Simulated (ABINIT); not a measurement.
**MgO: electron–phonon self-energy of the band edges in ABINIT**

How far do phonons shift the band edges of MgO, and how fast does the sum over wavevectors converge?

Main program and level: ABINIT 10.8.3; DFT LDA, scalar-relativistic, plane waves, PseudoDojo norm-conserving pseudopotentials.

**1. Starting point**

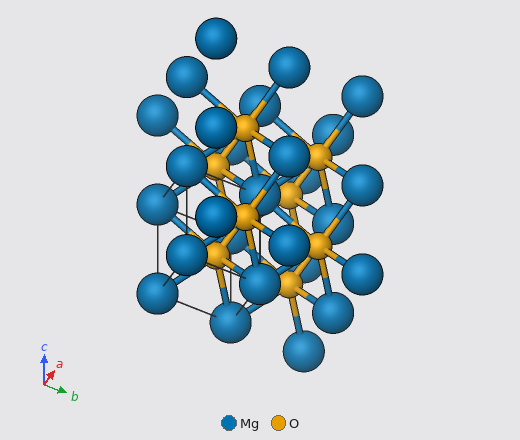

Start, viewed from a free direction; magnesium blue, oxygen orange. 2×2×2 cells are drawn. Bonds to atoms that aren't drawn are left out. Some periodic images of atoms are drawn too.

**2. Relaxing the structure**

Band edges move by tens of meV for each per cent of volume, so cell and ions are relaxed before anything is read from the bands.

Input file relax.abi:

```
# relaxation
ionmov 2
optcell 2
ecutsm 0.5
dilatmx 1.08
ntime 40
tolmxf 2.0d-06
tolvrs 1.0d-14
prtwf 0
prtden 0
chksymtnons 0

# basis, mesh and filling
ecut 42.0
ngkpt 6 6 6
nshiftk 1
shiftk 0.0 0.0 0.0
istwfk *1
occopt 1
nband 8
nstep 100
diemac 9.0
prtebands 0
prtgsr 0

# cell and atoms
acell 3*1.0 Angstrom
rprim 
    2.9380209 0.0 0.0
    -1.46901045 2.54440074 0.0
    0.0 0.0 2.67968
ntypat 2
znucl 12 8
natom 2
typat 1 2
xred 
    0.0 0.0 0.0
    0.33333333 0.66666667 0.5
pp_dirpath "./pseudo"
pseudos "Mg.upf, O.upf"
```

Started as:

```sh
> OMP_NUM_THREADS=1 mpirun -n 4 abinit relax.abi > relax.log
```

Numbers of over 12 decimals in the logs are rounded to 6 here.

The log of the run:

```text
- input  file    -> relax.abi
- output file    -> relax.abo
- root for input  files -> relaxi
- root for output files -> relaxo

 Symmetries : space group P-6 m 2 (#187); Bravais hP (primitive hexag.)
================================================================================
 Values of the parameters that define the memory need of the present run
     intxc =       0    ionmov =       2      iscf =       7    lmnmax =       5
[...]
0.01389    0.02778    0.05556    0.00926
           xangst      9.6542894067E-27  5.5739065796E-27  0.0000000000E+00
[...]
xcart      1.8243962919E-26  1.0533156887E-26  0.0000000000E+00
                       1.9566780859E-16  3.1324060162E+00  2.4791429162E+00
             xred      4.4835213382E-27  2.2417606641E-27  0.0000000000E+00
                       3.3333333333E-01  6.6666666667E-01  5.0000000000E-01
            znucl       12.00000    8.00000

================================================================================
[key lines of the parts left out:]
pressure_GPa:  -2.3974E-04
Total energy (etotal) [Ha]= -7.58917230861769E+01
```

Wall time 18 s (4 MPI ranks of Arm Neoverse V2, shared host); peak memory 0.07 GiB.

Step by step:

| step | energy less that of the first step (eV) | largest force (eV/Å) | volume (Å³) |
| --- | --- | --- | --- |
| 1 | 0.0000 | 0.0000 | 20.03 |
| 2 | -0.0265 | 0.0000 | 19.47 |
| 3 | -0.0397 | 0.0000 | 18.68 |
| 4 | -0.0399 | 0.0000 | 18.74 |
| 5 | -0.0399 | 0.0000 | 18.74 |
| 6 | -0.0399 | 0.0000 | 18.73 |
| 7 | -0.0399 | 0.0000 | 18.73 |

| conventional cell, symmetrised | before | after | change |
| --- | --- | --- | --- |
| a (Å) | 2.938 | 2.871 | -2.3 % |
| b (Å) | 2.938 | 2.871 | -2.3 % |
| c (Å) | 2.680 | 2.624 | -2.1 % |
| volume (Å³/atom) | 10.02 | 9.37 | -6.5 % |

Final coordinates:

```
Mg O
1.0
     2.87104    0.00000    0.00000
    -1.43552    2.48640    0.00000
     0.00000    0.00000    2.62381
Mg O
1 1
Direct
  0.00000 0.00000 0.00000
  0.33333 0.66667 0.50000
```

This step gave:

| Property | Result |
| --- | --- |
| free energy | -2065.1190 eV |
| volume per atom | 9.365 Å³ |
| pressure | -2.40e-4 GPa |

The cell shrank by 6.5 % in volume.

**3. Ground state**

The ground state, with its potential written out for the Sternheimer part of the self-energy.

Input file gs.abi:

```
# ground state
tolvrs 1.0d-16
prtden 1
prtwf 1

# basis, mesh and filling
ecut 42.0
ngkpt 8 8 8
nshiftk 1
shiftk 0.0 0.0 0.0
istwfk *1
occopt 1
nband 8
nstep 100
diemac 9.0
prtebands 0
prtgsr 0

# cell and atoms
acell 3*1.0 Angstrom
rprim 
    2.871043743 0.0 0.0
    -1.435521871 2.486396817 0.0
    0.0 0.0 2.623811868
ntypat 2
znucl 12 8
natom 2
typat 1 2
xred 
    0.0 0.0 0.0
    0.3333333333 0.6666666667 0.5
pp_dirpath "./pseudo"
pseudos "Mg.upf, O.upf"

prtpot 1
```

Started as:

```sh
> OMP_NUM_THREADS=1 mpirun -n 4 abinit gs.abi > gs.log
```

The log of the run:

```text
- input  file    -> gs.abi
- output file    -> gs.abo
- root for input  files -> gsi
- root for output files -> gso

 Symmetries : space group P-6 m 2 (#187); Bravais hP (primitive hexag.)
================================================================================
 Values of the parameters that define the memory need of the present run
     intxc =       0    ionmov =       0      iscf =       7    lmnmax =       5
     lnmax =       5     mgfft =      32  mpssoang =       3    mqgrid =    3001
[...]
0.02344    0.02344    0.00391    0.02344    0.02344    0.02344
                       [...]
           xangst      0.0000000000E+00  0.0000000000E+00  0.0000000000E+00
[...]
xcart      0.0000000000E+00  0.0000000000E+00  0.0000000000E+00
                       6.2990832133E-10  3.1324060163E+00  2.4791429182E+00
             xred      0.0000000000E+00  0.0000000000E+00  0.0000000000E+00
                       3.3333333333E-01  6.6666666667E-01  5.0000000000E-01
            znucl       12.00000    8.00000

================================================================================
[key lines of the parts left out:]
pressure_GPa:  -6.7503E-02
```

Run time: 5.2 s. Hardware: 4 MPI ranks; peak memory 0.07 GiB; 20 s of CPU time.

Numbers from this step:

| Quantity | Value |
| --- | --- |
| free energy | -2065.1202 eV |
| pressure | -0.06750 GPa |

The run ends at a pressure of -0.07 GPa.

**4. Phonons and first-order potentials**

Phonons and first-order potentials on the 4×4×4 mesh, with the field response for the long-range dipole terms.

Input file dfpt.abi:

```
ndtset 13

# common to the responses
getwfk_filepath "gso_WFK"
nqpt 1
kptopt 3
rfphon 1
rfatpol 1 2
rfdir 1 1 1
tolvrs 1.0d-08
prtpot 1
prtwf 0
prepgkk 0

# d/dk
qpt1 0.0 0.0 0.0
kptopt1 2
rfphon1 0
rfelfd1 2
iscf1 -3
tolvrs1 0.0
tolwfr1 1.0d-18
prtwf1 1
prtpot1 0

# zone centre: displacements and field
qpt2 0.0 0.0 0.0
kptopt2 2
rfelfd2 3
getddk2 1

# the other wavevectors
qpt3 0.25 0.0 0.0
qpt4 0.5 0.0 0.0
qpt5 0.25 0.25 0.0
qpt6 0.0 0.0 0.25
qpt7 0.25 0.0 0.25
qpt8 0.5 0.0 0.25
qpt9 0.25 0.25 0.25
qpt10 0.0 0.0 0.5
qpt11 0.25 0.0 0.5
qpt12 0.5 0.0 0.5
qpt13 0.25 0.25 0.5
getwfq_filepath3 "gso_WFK"
getwfq_filepath4 "gso_WFK"
getwfq_filepath5 "gso_WFK"
getwfq_filepath6 "gso_WFK"
getwfq_filepath7 "gso_WFK"
getwfq_filepath8 "gso_WFK"
getwfq_filepath9 "gso_WFK"
getwfq_filepath10 "gso_WFK"
getwfq_filepath11 "gso_WFK"
getwfq_filepath12 "gso_WFK"
getwfq_filepath13 "gso_WFK"

# basis, mesh and filling
ecut 42.0
ngkpt 8 8 8
nshiftk 1
shiftk 0.0 0.0 0.0
istwfk *1
occopt 1
nband 8
nstep 100
diemac 9.0
prtebands 0
prtgsr 0

# cell and atoms
acell 3*1.0 Angstrom
rprim 
    2.871043743 0.0 0.0
    -1.435521871 2.486396817 0.0
    0.0 0.0 2.623811868
ntypat 2
znucl 12 8
natom 2
typat 1 2
xred 
    0.0 0.0 0.0
    0.3333333333 0.6666666667 0.5
pp_dirpath "./pseudo"
pseudos "Mg.upf, O.upf"
```

Started as:

```sh
> OMP_NUM_THREADS=1 mpirun -n 4 abinit dfpt.abi > dfpt.log
```

The log of the run:

```text
- input  file    -> dfpt.abi
- output file    -> dfpt.abo
- root for input  files -> dfpti
- root for output files -> dfpto

 DATASET    1 : space group P-6 m 2 (#187); Bravais hP (primitive hexag.)
================================================================================
 Values of the parameters that define the memory need for DATASET  1 (RF).
     intxc =       0      iscf =      -3    lmnmax =       5     lnmax =       5
     mgfft =      32  mpssoang =       3    mqgrid =    3001     natom =       2
[...]
[...]
                       outvars : Printing only first  50 k-points.
           xangst      0.0000000000E+00  0.0000000000E+00  0.0000000000E+00
[...]
xcart      0.0000000000E+00  0.0000000000E+00  0.0000000000E+00
                       6.2990832133E-10  3.1324060163E+00  2.4791429182E+00
             xred      0.0000000000E+00  0.0000000000E+00  0.0000000000E+00
                       3.3333333333E-01  6.6666666667E-01  5.0000000000E-01
            znucl       12.00000    8.00000

================================================================================
```

Elapsed: 23 min, on 4 MPI ranks; peak memory 0.15 GiB.

ε∞:

```
3.36 0.00 0.00
0.00 3.36 0.00
0.00 0.00 3.43
```

The principal values of the ε∞ are 3.36, 3.36 and 3.43.

**5. Bands for the sum, k-mesh 4×4×4**

The sum over wavevectors needs wavefunctions at k + q, with a few empty bands.

Input file nscf4_18.abi:

```
# bands on the mesh of the sum
iscf -2
getden_filepath "gso_DEN"
tolwfr 1.0d-16
nbdbuf 4
prtwf 1

# basis, mesh and filling
ecut 42.0
ngkpt 4 4 4
nshiftk 1
shiftk 0.0 0.0 0.0
istwfk *1
occopt 1
nband 22
nstep 100
diemac 9.0
prtebands 0
prtgsr 0

# cell and atoms
acell 3*1.0 Angstrom
rprim 
    2.871043743 0.0 0.0
    -1.435521871 2.486396817 0.0
    0.0 0.0 2.623811868
ntypat 2
znucl 12 8
natom 2
typat 1 2
xred 
    0.0 0.0 0.0
    0.3333333333 0.6666666667 0.5
pp_dirpath "./pseudo"
pseudos "Mg.upf, O.upf"
```

Started as:

```sh
> OMP_NUM_THREADS=1 mpirun -n 4 abinit nscf4_18.abi > nscf4_18.log
```

The log of the run:

```text
- input  file    -> nscf4_18.abi
- output file    -> nscf4_18.abo
- root for input  files -> nscf4_18i
- root for output files -> nscf4_18o

 Symmetries : space group P-6 m 2 (#187); Bravais hP (primitive hexag.)
================================================================================
 Values of the parameters that define the memory need of the present run
     intxc =       0    ionmov =       0      iscf =      -2    lmnmax =       5
     lnmax =       5     mgfft =      32  mpssoang =       3    mqgrid =    3001
[...]
wtk        0.01563    0.09375    0.04688    0.09375    0.03125    0.18750
                         0.09375    0.18750    0.01563    0.09375    0.04688    0.09375
           xangst      0.0000000000E+00  0.0000000000E+00  0.0000000000E+00
[...]
xcart      0.0000000000E+00  0.0000000000E+00  0.0000000000E+00
                       6.2990832133E-10  3.1324060163E+00  2.4791429182E+00
             xred      0.0000000000E+00  0.0000000000E+00  0.0000000000E+00
                       3.3333333333E-01  6.6666666667E-01  5.0000000000E-01
            znucl       12.00000    8.00000

================================================================================
```

The job ended after 2.5 s (4 MPI ranks; peak memory 0.06 GiB; 9.7 s of CPU time).

Numbers from this step:

* gap on the mesh of this run: 3.554 eV

**6. The electron–phonon self-energy, k-mesh 4×4×4, fine mesh 4×4×4**

The Fan–Migdal and Debye–Waller terms at the band edges. High empty bands enter by the Sternheimer equation, and the divergence of polar coupling at the zone centre is integrated analytically.

Input file eph_q4.abi:

```
# electron-phonon self-energy
optdriver 7
eph_task 4
getddb_filepath "merged_DDB"
getdvdb_filepath "merged_DVDB"
getwfk_filepath "nscf4_18o_WFK"
getpot_filepath "gso_POT"
ddb_ngqpt 4 4 4
eph_ngqpt_fine 4 4 4
eph_stern 1
eph_intmeth 1
zcut 0.01 eV
tmesh 0.0 100.0 9
gw_qprange 0
symsigma 1
eph_frohl_ntheta 12
nfreqsp 241
freqspmax 2.4 eV
prtphdos 0
mixprec 1
boxcutmin 1.1
tolwfr 1.0d-14

# basis, mesh and filling
ecut 42.0
ngkpt 4 4 4
nshiftk 1
shiftk 0.0 0.0 0.0
istwfk *1
occopt 1
nband 18
nstep 100
diemac 9.0
prtebands 0
prtgsr 0

# cell and atoms
acell 3*1.0 Angstrom
rprim 
    2.871043743 0.0 0.0
    -1.435521871 2.486396817 0.0
    0.0 0.0 2.623811868
ntypat 2
znucl 12 8
natom 2
typat 1 2
xred 
    0.0 0.0 0.0
    0.3333333333 0.6666666667 0.5
pp_dirpath "./pseudo"
pseudos "Mg.upf, O.upf"
```

Input file mrgddb.in:

```
merged_DDB
merged
12
dfpto_DS2_DDB
dfpto_DS3_DDB
dfpto_DS4_DDB
dfpto_DS5_DDB
dfpto_DS6_DDB
dfpto_DS7_DDB
dfpto_DS8_DDB
dfpto_DS9_DDB
dfpto_DS10_DDB
dfpto_DS11_DDB
dfpto_DS12_DDB
dfpto_DS13_DDB
```

Input file mrgdv.in:

```
merged_DVDB
merged
60
dfpto_DS2_POT1
dfpto_DS2_POT3
dfpto_DS2_POT4
dfpto_DS2_POT6
dfpto_DS3_POT1
dfpto_DS3_POT2
dfpto_DS3_POT3
dfpto_DS3_POT4
dfpto_DS3_POT5
dfpto_DS3_POT6
dfpto_DS4_POT1
dfpto_DS4_POT2
dfpto_DS4_POT3
dfpto_DS4_POT4
dfpto_DS4_POT5
dfpto_DS4_POT6
dfpto_DS5_POT1
dfpto_DS5_POT3
dfpto_DS5_POT4
dfpto_DS5_POT6
dfpto_DS6_POT1
dfpto_DS6_POT3
dfpto_DS6_POT4
dfpto_DS6_POT6
dfpto_DS7_POT1
dfpto_DS7_POT2
dfpto_DS7_POT3
dfpto_DS7_POT4
dfpto_DS7_POT5
dfpto_DS7_POT6
dfpto_DS8_POT1
dfpto_DS8_POT2
dfpto_DS8_POT3
dfpto_DS8_POT4
dfpto_DS8_POT5
dfpto_DS8_POT6
dfpto_DS9_POT1
dfpto_DS9_POT3
dfpto_DS9_POT4
dfpto_DS9_POT6
dfpto_DS10_POT1
dfpto_DS10_POT3
dfpto_DS10_POT4
dfpto_DS10_POT6
dfpto_DS11_POT1
dfpto_DS11_POT2
dfpto_DS11_POT3
dfpto_DS11_POT4
dfpto_DS11_POT5
dfpto_DS11_POT6
dfpto_DS12_POT1
dfpto_DS12_POT2
dfpto_DS12_POT3
dfpto_DS12_POT4
dfpto_DS12_POT5
dfpto_DS12_POT6
dfpto_DS13_POT1
dfpto_DS13_POT3
dfpto_DS13_POT4
dfpto_DS13_POT6
```

Started as:

```sh
> OMP_NUM_THREADS=1 mpirun -n 4 abinit eph_q4.abi > eph_q4.log
```

The log of the run:

```text
- input  file    -> eph_q4.abi
- output file    -> eph_q4.abo
- root for input  files -> eph_q4i
- root for output files -> eph_q4o

 Symmetries : space group P-6 m 2 (#187); Bravais hP (primitive hexag.)
================================================================================
 Values of the parameters that define the memory need of the present run
     intxc =       0    ionmov =       0      iscf =       7    lmnmax =       5
     lnmax =       5     mgfft =      18  mpssoang =       3    mqgrid =    3001
[...]
tolwfr      1.00000000E-14
            tmesh      0.00000000E+00  1.00000000E+02  9.00000000E+00
            typat      1  2
           xangst      0.0000000000E+00  0.0000000000E+00  0.0000000000E+00
[...]
xcart      0.0000000000E+00  0.0000000000E+00  0.0000000000E+00
                       6.2990832133E-10  3.1324060163E+00  2.4791429182E+00
             xred      0.0000000000E+00  0.0000000000E+00  0.0000000000E+00
                       3.3333333333E-01  6.6666666667E-01  5.0000000000E-01
             zcut      3.67493222E-04 Hartree
            znucl       12.00000    8.00000

================================================================================
```

Elapsed: 4.3 s, on 4 MPI ranks; peak memory 0.08 GiB.

Bands 1 to 8 are filled; E_QP and Z are left blank where the level sits near a pole and the linearised equation fails. Self energy, by row:

| T (K) | k1 | k2 | k3 | band | E_KS (eV) | E_QP (eV) | E_QP - E_KS (eV) | Re Sigma(E_KS) (eV) | Im Sigma(E_KS) (eV) | Z | Fan-Migdal (eV) | Debye-Waller (eV) |
| --- | --- | --- | --- | --- | --- | --- | --- | --- | --- | --- | --- | --- |
| 0 | 0.25 | 0.25 | 0 | 8 | 4.915 | - | - | 0.726 | -0.05 | - | -4.989 | 5.715 |
| 0 | 0.25 | 0.25 | 0 | 9 | 12.95 | - | - | -0.457 | -0.045 | - | -3.749 | 3.292 |
| 300 | 0.25 | 0.25 | 0 | 8 | 4.915 | - | - | 0.712 | -0.067 | - | -14.52 | 15.23 |
| 300 | 0.25 | 0.25 | 0 | 9 | 12.95 | - | - | -0.435 | -0.055 | - | -7.865 | 7.43 |
| 600 | 0.25 | 0.25 | 0 | 8 | 4.915 | - | - | 0.728 | -0.112 | - | -27.75 | 28.48 |
| 600 | 0.25 | 0.25 | 0 | 9 | 12.95 | - | - | -0.356 | -0.084 | - | -14.05 | 13.7 |
| 0 | 0 | 0 | 0 | 8 | 4.539 | - | - | 0.135 | -0.022 | - | -5.475 | 5.61 |
| 0 | 0 | 0 | 0 | 9 | 8.469 | 8.043 | -0.426 | -0.435 | 0 | 0.978 | -0.412 | -0.023 |
| 300 | 0 | 0 | 0 | 8 | 4.539 | - | - | 0.038 | -0.036 | - | -14.95 | 14.98 |
| 300 | 0 | 0 | 0 | 9 | 8.469 | 8.029 | -0.44 | -0.461 | 0 | 0.954 | -0.388 | -0.073 |
| 600 | 0 | 0 | 0 | 8 | 4.539 | - | - | -0.133 | -0.057 | - | -28.16 | 28.03 |
| 600 | 0 | 0 | 0 | 9 | 8.469 | 7.987 | -0.482 | -0.524 | -0.001 | 0.92 | -0.377 | -0.147 |

Non-adiabatic Allen-Heine-Cardona theory, fixed cell. Shift of the fundamental gap, on the mass shell against temperature:

| temperature (K) | shift of the fundamental gap, on the mass shell (meV) |
| --- | --- |
| 0 | -1161 |
| 100 | -1158 |
| 200 | -1159 |
| 300 | -1173 |
| 400 | -1195 |
| 500 | -1222 |
| 600 | -1252 |
| 700 | -1283 |
| 800 | -1315 |

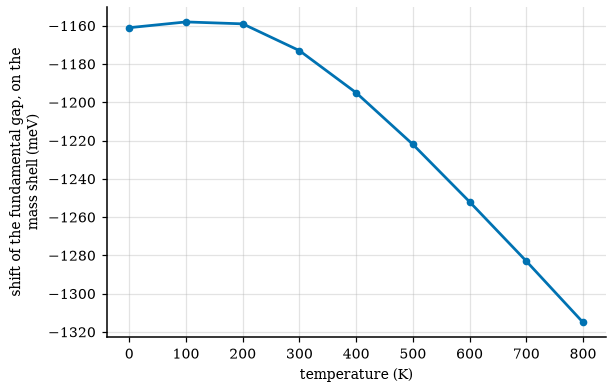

Shift of the fundamental gap, on the mass shell, plotted against temperature.

**7. Self-energy, k-mesh 8×8×8, fine mesh 8×8×8**

A denser mesh for the sum, with the potentials interpolated from the coarse one.

eph_q8.abi, as its differences from eph_q4.abi of step 6:

```diff
@@ -5,6 +5,6 @@
 getdvdb_filepath "merged_DVDB"
-getwfk_filepath "nscf4_18o_WFK"
+getwfk_filepath "nscf8_18o_WFK"
 getpot_filepath "gso_POT"
 ddb_ngqpt 4 4 4
-eph_ngqpt_fine 4 4 4
+eph_ngqpt_fine 8 8 8
 eph_stern 1
@@ -25,3 +25,3 @@
 ecut 42.0
-ngkpt 4 4 4
+ngkpt 8 8 8
 nshiftk 1
```

Started as:

```sh
> OMP_NUM_THREADS=1 mpirun -n 4 abinit eph_q8.abi > eph_q8.log
```

The log of the run:

```text
- input  file    -> eph_q8.abi
- output file    -> eph_q8.abo
- root for input  files -> eph_q8i
- root for output files -> eph_q8o

 Symmetries : space group P-6 m 2 (#187); Bravais hP (primitive hexag.)
================================================================================
 Values of the parameters that define the memory need of the present run
     intxc =       0    ionmov =       0      iscf =       7    lmnmax =       5
     lnmax =       5     mgfft =      18  mpssoang =       3    mqgrid =    3001
[...]
tolwfr      1.00000000E-14
            tmesh      0.00000000E+00  1.00000000E+02  9.00000000E+00
            typat      1  2
           xangst      0.0000000000E+00  0.0000000000E+00  0.0000000000E+00
[...]
xcart      0.0000000000E+00  0.0000000000E+00  0.0000000000E+00
                       6.2990832133E-10  3.1324060163E+00  2.4791429182E+00
             xred      0.0000000000E+00  0.0000000000E+00  0.0000000000E+00
                       3.3333333333E-01  6.6666666667E-01  5.0000000000E-01
             zcut      3.67493222E-04 Hartree
            znucl       12.00000    8.00000

================================================================================
```

The job ended after 8.8 s (4 MPI ranks; peak memory 0.09 GiB; 35 s of CPU time).

Bands 1 to 8 are filled; E_QP and Z are left blank where the level sits near a pole and the linearised equation fails. Self energy, by row:

| T (K) | k1 | k2 | k3 | band | E_KS (eV) | E_QP (eV) | E_QP - E_KS (eV) | Re Sigma(E_KS) (eV) | Im Sigma(E_KS) (eV) | Z | Fan-Migdal (eV) | Debye-Waller (eV) |
| --- | --- | --- | --- | --- | --- | --- | --- | --- | --- | --- | --- | --- |
| 0 | 0.375 | 0.25 | 0 | 8 | 4.957 | - | - | 0.437 | -0.02 | - | -5.045 | 5.482 |
| 0 | 0.375 | 0.25 | 0 | 9 | 13.43 | - | - | -0.004 | -0.031 | - | -3.518 | 3.514 |
| 300 | 0.375 | 0.25 | 0 | 8 | 4.957 | - | - | 0.44 | -0.049 | - | -14.75 | 15.19 |
| 300 | 0.375 | 0.25 | 0 | 9 | 13.43 | - | - | 0.016 | -0.035 | - | -8.127 | 8.143 |
| 600 | 0.375 | 0.25 | 0 | 8 | 4.957 | - | - | 0.467 | -0.127 | - | -27.91 | 28.38 |
| 600 | 0.375 | 0.25 | 0 | 9 | 13.43 | - | - | 0.105 | -0.048 | - | -14.9 | 15.01 |
| 0 | 0 | 0 | 0 | 8 | 4.539 | - | - | 0.45 | -0.118 | - | -4.925 | 5.375 |
| 0 | 0 | 0 | 0 | 9 | 8.469 | 8.206 | -0.263 | -0.273 | 0 | 0.963 | -0.246 | -0.027 |
| 300 | 0 | 0 | 0 | 8 | 4.539 | - | - | 0.469 | -0.13 | - | -14.49 | 14.96 |
| 300 | 0 | 0 | 0 | 9 | 8.469 | 8.186 | -0.283 | -0.302 | -0.001 | 0.937 | -0.2 | -0.102 |
| 600 | 0 | 0 | 0 | 8 | 4.539 | - | - | 0.534 | -0.167 | - | -27.43 | 27.96 |
| 600 | 0 | 0 | 0 | 9 | 8.469 | 8.132 | -0.336 | -0.375 | -0.001 | 0.896 | -0.17 | -0.205 |

Non-adiabatic Allen-Heine-Cardona theory, fixed cell. Shift of the fundamental gap, on the mass shell against temperature:

| temperature (K) | shift of the fundamental gap, on the mass shell (meV) |
| --- | --- |
| 0 | -710 |
| 100 | -709 |
| 200 | -719 |
| 300 | -742 |
| 400 | -772 |
| 500 | -806 |
| 600 | -842 |
| 700 | -881 |
| 800 | -919 |

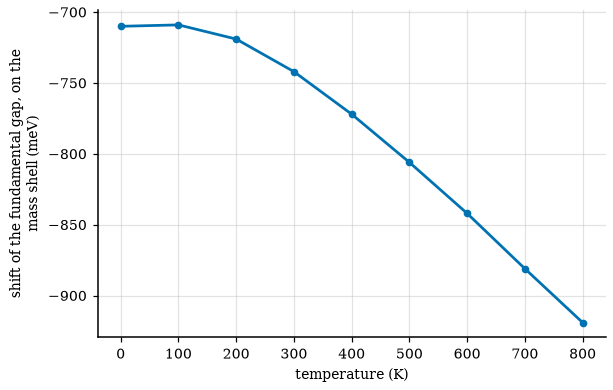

Shift of the fundamental gap, on the mass shell, plotted against temperature.

On the mass shell the zero-point shift moves by +451 meV from the mesh before. The band edge has moved to another point of the mesh, so part of the change comes from another state.

(Continued in part 2 of 2.)

[Launcher and loader lines and one remark on files are left out of these logs.]

[Logs are printed without paths, hosts, clocks, repeated set-up lines and the standing remarks that a program may print on its own settings, such as how far it seeks lower states.]

[Hosts, paths, dates, database ids (printed as entryN), source tags and the programs' standing remarks are cut or masked in the printed files.]
